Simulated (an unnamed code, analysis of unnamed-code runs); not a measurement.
# V_Cl in AlClO (Pmmn), charge 0, part 2 of 2

Aim: the structure, spin and electronic states of V_Cl in AlClO (Pmmn) with charge 0. The model is a cell of 144 host atoms with 1 Cl taken out.

unnamed code; plane-wave PAW DFT, PBEsol; relaxation and single points of a defect supercell.

So far: The starting structure; Geometry, PBEsol.

## Step 3: Levels and charges at this geometry

Level of this step: plane-wave PAW DFT, PBEsol; single point of a neutral defect supercell on the structure relaxed with PBEsol (unnamed code).

This run also reports how far each state near the gap is spread, and the spin density at the nuclei.

File q0_M1.point/input.yaml:

```yaml
crystal:
  checkpoint: "../q0_M1.relax_smeared.run"
  host: checkpoint
basis:
  ecutwfc: 420
  xc_grid: 2
hamiltonian:
  xc: pbesol
kpoints:
  mp_grid: { grid: [1, 1, 1] }
magnetization:
  spin_polarized: true
  initial_magnetization: 1
  spin_locking: { lock_magnetization: hard }
scf:
  occupations: { method: fermi_dirac, width: 0.01 }
  max_iter: 60
output:
  forces: true
  eigenvalues: true
  charged_corrections:
    epsilon: [3.43, 2.94, 3.12]
    static_epsilon: [9.45, 5.08, 4.65]
    defect_position: [0.5, 0.666667, 0.349181]
  eigenstates: { localisation: true }
  populations: true
  efg: {}
  band_densities: [{ bands: [v1, v1] }, { bands: [c1, c1] }]
  write_density: true
  write_potential: true
  volumetric_format: npy
checkpoint:
  read: "../q0_M1.relax_smeared.run"
  write: "../q0_M1.point.run"
  compress: false
  write_wavefunctions: false
  write_every: 100000
```

Launch:

```console
$ dft run input.yaml --threads 4 --pin off --max-ram 7536MiB --backend cpu --events-out ev --progress --plain --runs-dir out
```

Numbers of over 12 decimals in the logs are rounded to 6 here.

Output:

```text
[...]
crystal.checkpoint: the structure is that of <dir>, a `relax` run, at its step 6: its result, under pbesol at a charge of 0 e; 143 atoms read, 0 with a starting moment; crystal.structure_sha256 for this input is
[...]
Crystal: 143 atoms, lattice volume = 2271.178 Å³
Basis set: ecut = 420 eV, 44383 PW (Γ), exchange–correlation on 180×150×240 points (8 copies of the dense FFT grid, shifted against one another)
Bands: 524, of which v1, the nominal top of the filled ones, is band 381 counted from 1 (380 counted from 0)
Symmetry: 1 space group operations
[...]
k-points: 1
[...]
Stability of the state it starts from, as read at its close in the collinear treatment: not read negative (Ritz values of 1 − χ₀K, real part plus size of imaginary part, from 1.0 to 1.2, by its mixing steps under no symmetry); [...]
Starting moments: Σ|m| = 1 μB on 143 of 143 sites; this step starts from the density that it was given
[...]
SCF iter   1: F=—  HF=-102175.341710 eV  |F-HF|=—  |Δ(HF+E_count)|=         —  Δρ=4.10e-7 (↑4.10e-7 ↓4.03e-7)  dr2=1.47e-8  dr2_m=5.33e-11  M=1.000 μB ∫|m|=1.032 μB  β_m=0.30  ethr=6.11e-12  ⟨swp⟩=5.5  Hψ=2488  notcnv=0
[...]
SCF iter   2: F=-102175.341710 eV  HF=-102175.341710 eV  |F-HF|=9.47e-9  |Δ(HF+E_count)|=   5.08e-9  Δρ=2.86e-7 (↑2.86e-7 ↓2.76e-7)  dr2=7.66e-9  dr2_m=3.07e-11  M=1.000 μB ∫|m|=1.032 μB  ethr=1.93e-12  ⟨swp⟩=7.0  Hψ=4756  notcnv=0
SCF 1 converged in 2 iterations: F = -102175.341710 eV  dr2 = 7.66e-9
[...]
SCF converged after 2 iterations
[...]
Magnetization: 1.0000 μB (381.0000 up, 380.0000 down)
Absolute magnetization: 1.0363 μB (∫|ρ↑−ρ↓|, with the PAW one-centre terms)
[...]
Per-site moments (μB) at R_I (Å): [(6.149728643085821e-5, 0.771683), (1.7259664766538571e-6, 0.771419), (3.88136309188174e-5, 0.948137), [... 140 left out ...]
Free energy (F): -102175.341710 eV
[...]
Internal energy: -102175.341710 eV  (E = F + TS)
E sigma→0 (E₀):  -102175.341710 eV
Fermi energy:    6.821063 (↑ 7.417822, ↓ 5.264064) eV
[...]
--- Forces (eV/Å), atoms counted from 1 ---
  atom   1  Al    -0.00034488     0.00018112     0.00194847
  atom   2  Al    -0.00010733     0.00002000    -0.00124756
  [... 50 atoms left out ...]
  atom  53  O      0.00073733     0.00039547    -0.00181436
  [... 7 atoms left out ...]
  atom  61  Al    -0.00119491    -0.00004384     0.00090911
  [... 1 atom left out ...]
  atom  63  Cl     0.00057407    -0.00000383    -0.00138212
  [... 1 atom left out ...]
  atom  65  O      0.00060240    -0.00058947    -0.00161179
  [... 21 atoms left out ...]
  atom  87  Cl    -0.00002640     0.00013373    -0.00141161
  [... 1 atom left out ...]
  atom  89  O     -0.00079767     0.00057227    -0.00183134
  [... 7 atoms left out ...]
  atom  97  Al     0.00132033    -0.00006235     0.00125135
  [... 2 atoms left out ...]
  atom 100  O     -0.00070912    -0.00074364    -0.00156159
  [... 6 atoms left out ...]
  atom 107  O      0.00005613     0.00014668    -0.00138249
  [... 26 atoms left out ...]
  atom 134  Cl    -0.00061367    -0.00001916    -0.00112560
  [... 9 atoms left out ...]
  max |Σ_I F_I| component: 1.19e-5 eV/Å
--- PAW observables at the nuclei: V_zz in 10²¹ V/m², potentials from the cell's mean, atoms counted from 1 ---
  [... 104 lines on atoms farther from the defect left out ...]
  atom  53  O  V_zz =    +1.743555   η = 0.9225   by run symmetry: allowed
            electrostatic potential = -619.198911 V   contact ρ = 2141.557072 e/Å³   contact ρ_s (e/Å³): all electrons +0.248672, valence +0.265589
  [... 14 lines on atoms farther from the defect left out ...]
  atom  61  Al V_zz =    -1.926970   η = 0.6600   by run symmetry: allowed
[...]
atom  63  Cl V_zz =   -11.495571   η = 0.5332   by run symmetry: allowed
[...]
atom  65  O  V_zz =    +1.743701   η = 0.9225   by run symmetry: allowed
[...]
atom  87  Cl V_zz =    -9.486474   η = 0.0726   by run symmetry: allowed
[...]
atom  89  O  V_zz =    +1.743530   η = 0.9223   by run symmetry: allowed
[...]
atom  97  Al V_zz =    -1.926766   η = 0.6602   by run symmetry: allowed
[...]
atom 100  O  V_zz =    +1.743616   η = 0.9224   by run symmetry: allowed
[...]
atom 107  O  V_zz =    +1.734423   η = 0.1900   by run symmetry: allowed
[...]
atom 134  Cl V_zz =   -11.495562   η = 0.5330   by run symmetry: allowed
[...]
--- Band table (eV) ---
[...]
--- Löwdin populations: 143 sites ---
  site symbol       q [e]    m [muB]
     0     Al      1.8860     0.0006
     1     Al      1.8846     0.0000
  [... 50 atoms left out ...]
    52      O      6.8047     0.0144
  [... 7 atoms left out ...]
    60     Al      1.9881     0.3537
  [... 1 atom left out ...]
    62     Cl      7.1721     0.0198
  [... 1 atom left out ...]
    64      O      6.8047     0.0144
  [... 21 atoms left out ...]
    86     Cl      7.1772     0.0018
  [... 1 atom left out ...]
    88      O      6.8047     0.0144
  [... 7 atoms left out ...]
    96     Al      1.9881     0.3538
  [... 2 atoms left out ...]
    99      O      6.8047     0.0144
  [... 6 atoms left out ...]
   106      O      6.8010     0.0812
  [... 26 atoms left out ...]
   133     Cl      7.1721     0.0198
  [... 9 atoms left out ...]
  spilling = 0.008308 (of n_electrons = 761.000000)
--- Band densities, each state counted as filled ---
  window                                       electrons  max residual (eV)  cut levels
  bands: [v1, v1]                    1.000000 + 1.000000             2.7e-5           0
  bands: [c1, c1]                    1.000000 + 1.000000             1.2e-5           0
```

The job ended after 37 s (4 threads of Intel Xeon 6975P-C (Granite Rapids), shared host; peak memory 5.3 GiB; 2.4 min of CPU time).

From eigenstates.tsv, first k-point; energies on the run's zero. The participation number counts the atoms that a state is spread over, of 143; bands count from 0.

| spin | band | energy (eV) | occupation | participation | largest share on | share |
| --- | --- | --- | --- | --- | --- | --- |
| down | 374 | 2.809 | 1.00 | 39.1 | Cl45 | 0.03 |
| down | 375 | 2.816 | 1.00 | 36.2 | Cl63 | 0.04 |
| down | 376 | 2.916 | 1.00 | 10.7 | Cl3 | 0.13 |
| down | 377 | 2.983 | 1.00 | 13.1 | Cl52 | 0.08 |
| down | 378 | 2.985 | 1.00 | 13.4 | Cl69 | 0.08 |
| down | 379 | 2.988 | 1.00 | 13.5 | Cl46 | 0.08 |
| down | 380 | 7.532 | 0.00 | 6.5 | Al61 | 0.26 |
| down | 381 | 8.780 | 0.00 | 123.1 | Al61 | 0.02 |
| down | 382 | 9.469 | 0.00 | 126.9 | Al8 | 0.02 |
| down | 383 | 9.786 | 0.00 | 115.1 | Al62 | 0.02 |
| down | 384 | 9.837 | 0.00 | 44.8 | Al14 | 0.04 |
| up | 375 | 2.814 | 1.00 | 36.6 | Cl45 | 0.04 |
| up | 376 | 2.913 | 1.00 | 10.6 | Cl3 | 0.14 |
| up | 377 | 2.983 | 1.00 | 13.1 | Cl52 | 0.08 |
| up | 378 | 2.985 | 1.00 | 13.6 | Cl69 | 0.08 |
| up | 379 | 2.987 | 1.00 | 13.7 | Cl82 | 0.08 |
| up | 380 | 6.110 | 1.00 | 5.1 | Al61 | 0.30 |
| up | 381 | 8.725 | 0.00 | 132.9 | Cl4 | 0.01 |
| up | 382 | 9.415 | 0.00 | 6.2 | Al61 | 0.26 |
| up | 383 | 9.443 | 0.00 | 133.7 | Al8 | 0.01 |
| up | 384 | 9.772 | 0.00 | 112.3 | Al25 | 0.02 |
| up | 385 | 9.836 | 0.00 | 45.3 | Al14 | 0.04 |

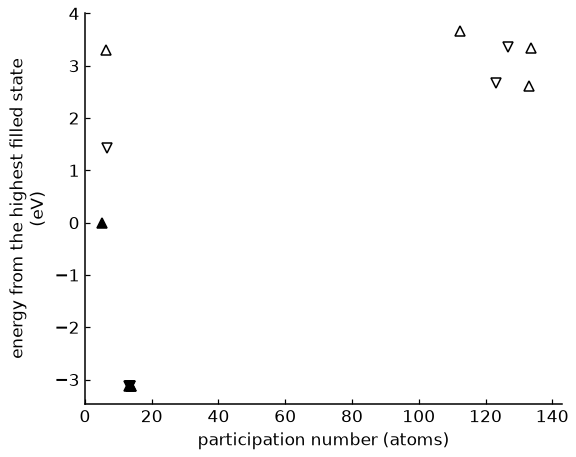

States next to the filling edge at the first k-point: energy against spread. Filled marks are occupied, open marks empty; triangles up and down are the spins.

Under PBEsol at the zone centre alone, the highest filled state is spin up, spread over 5 of 143 atoms, and the lowest empty one, 1.42 eV above it, is spin down, spread over 7 of 143 atoms.

Valence electrons by atom (Löwdin), nearest atoms first, with the excess over far atoms of the same element, which can also hold differences between inequivalent host sites (the log counts sites from 0):

| atom | distance from the centre (Å) | electrons | excess |
| --- | --- | --- | --- |
| Al97 | 2.28 | 1.988 | 0.103 |
| Al61 | 2.29 | 1.988 | 0.103 |
| O107 | 3.00 | 6.801 | -0.004 |
| Cl134 | 3.01 | 7.172 | -0.006 |
| Cl63 | 3.03 | 7.172 | -0.006 |
| O89 | 3.21 | 6.805 | 0.000 |
| O100 | 3.22 | 6.805 | 0.000 |
| O53 | 3.22 | 6.805 | 0.000 |

The largest moments in the atoms' spheres: O107 0.07, Al97 0.04, Al61 0.04, Cl134 0.02, Cl63 0.02, O65 0.01 μB.

Contact couplings A = (2/3) μ0 ge μB gN μN ρs / (2S h), for each element's most abundant magnetic isotope:

```
 atom  isotope  distance from the centre (Å)  contact spin density (e/Å³)  A (MHz)
 Al97     27Al                          2.28                         2.28    394.3
 Al61     27Al                          2.29                         2.28    394.2
 O107      17O                          3.00                        0.753    -67.7
 Cl63     35Cl                          3.03                        0.593     38.6
Cl134     35Cl                          3.01                        0.593     38.6
  O65      17O                          3.22                        0.249    -22.3
 O100      17O                          3.22                        0.249    -22.3
  O53      17O                          3.22                        0.249    -22.3
  O89      17O                          3.21                        0.249    -22.3
 Al25     27Al                          4.97                       0.0713     12.3
```

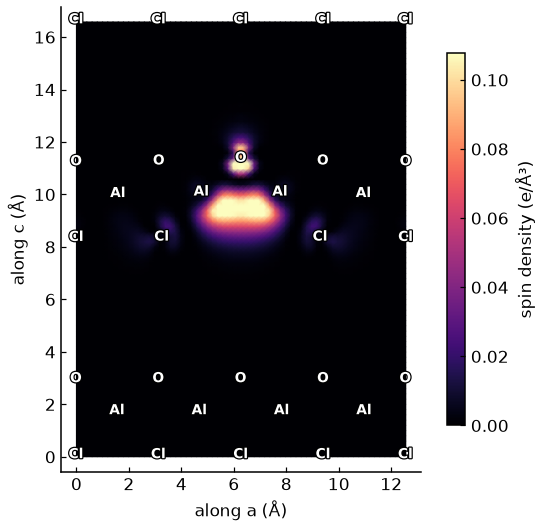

Spin density in the ac plane at fractional y = 0.667, through the centre, with atoms of Al and Cl and O within 0.45 Å of it.

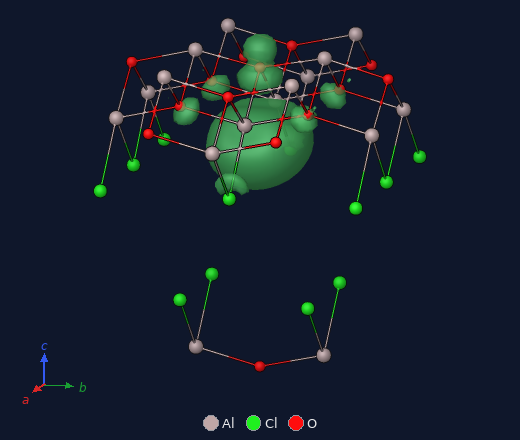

Surface of spin density = 0.015 e/Å³, which holds about 70 % of the integral of its size. Atoms within 5.5 Å of the centre are drawn.

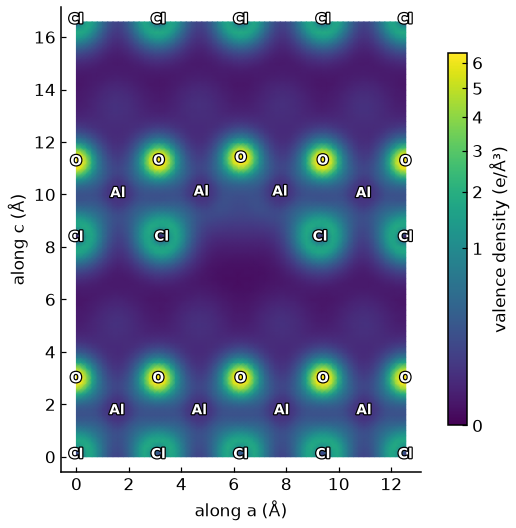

Valence density in the ac plane at fractional y = 0.667, through the centre, with atoms of Al and Cl and O within 0.45 Å of it. It is the smooth field of the valence electrons, not physical close to the nuclei. The colour scale is stretched toward low values.

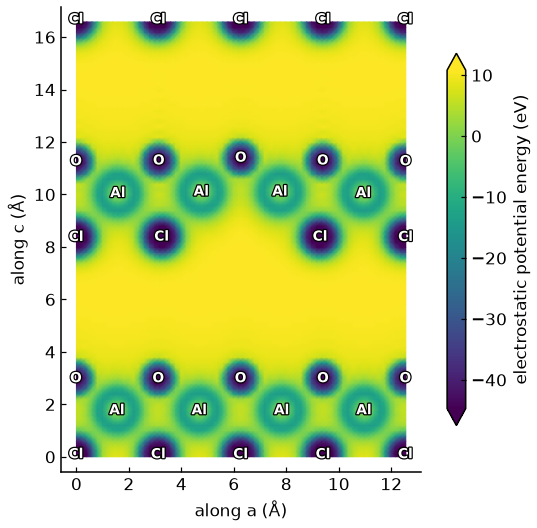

Electrostatic potential energy in the ac plane at fractional y = 0.667, through the centre, with atoms of Al and Cl and O within 0.45 Å of it. With pseudopotentials it is smooth inside the atoms' cores, unlike the true potential.

From the caveats of place-levels on the PBEsol run of this state at the zone centre alone, each cut to its opening words:

- charge 0 (1 μB): its only k-point is the zone centre, where a defect's energies can be off by tenths of an eV or more

## Step 4: What came out

* charge: 0
* total moment: 1.00 μB, locked in the input
* energy gained in the first finished relaxation of this state as set up: 5.95 eV, from the randomly displaced start
* largest displacement from the ideal sites: 0.12 Å
* atoms nearest to the centre: Al 2.28, Al 2.29, O 3.00, Cl 3.01, Cl 3.03, O 3.21, O 3.22, O 3.22, O 3.22 Å
* highest filled state at the first k-point: spin up, spread over 5 of 143 atoms
* lowest empty state at the first k-point: 1.42 eV above it, spin down, spread over 7 of 143 atoms
* largest contact hyperfine coupling: 394 MHz (27Al, Al97)

What this shows: At charge 0 the cell relaxes by 5.95 eV from its start (a figure that depends in part on that start) in its first finished relaxation; after the last one (PBEsol) atoms stand up to 0.12 Å from the ideal sites; at the first k-point the highest filled state is spread over 5 of 143 atoms and the lowest empty one lies 1.42 eV above it. place-levels (PBEsol) holds charge 0 at 1 μB, and puts (+1/0) at 3.56 eV above the valence top, with a gap of 5.66 eV. The energy fell by 5.947 eV from the randomly displaced start; against the sites as typed, Cl63 ends farthest off, by 0.12 Å, once the mean shift is taken out. Keep in mind: sampling at the zone centre alone can move energies of charged and open-shell states by tenths of an eV or more in cells of this size; PBEsol makes the gap too small and tends to spread out bound carriers.

[Logs are printed without paths, hosts, clocks, repeated set-up lines and the standing remarks that a program may print on its own settings, such as how far it seeks lower states.]

[Hosts, paths, dates, database ids (printed as entryN), source tags and the programs' standing remarks are cut or masked in the printed files.]

[A defect's name tells the site on which it was built; relaxed atoms can leave that site.]

[For some hosts the program warned that the k-mesh of the response run may be too coarse for force constants and the static dielectric constant; such warnings are not shown here.]
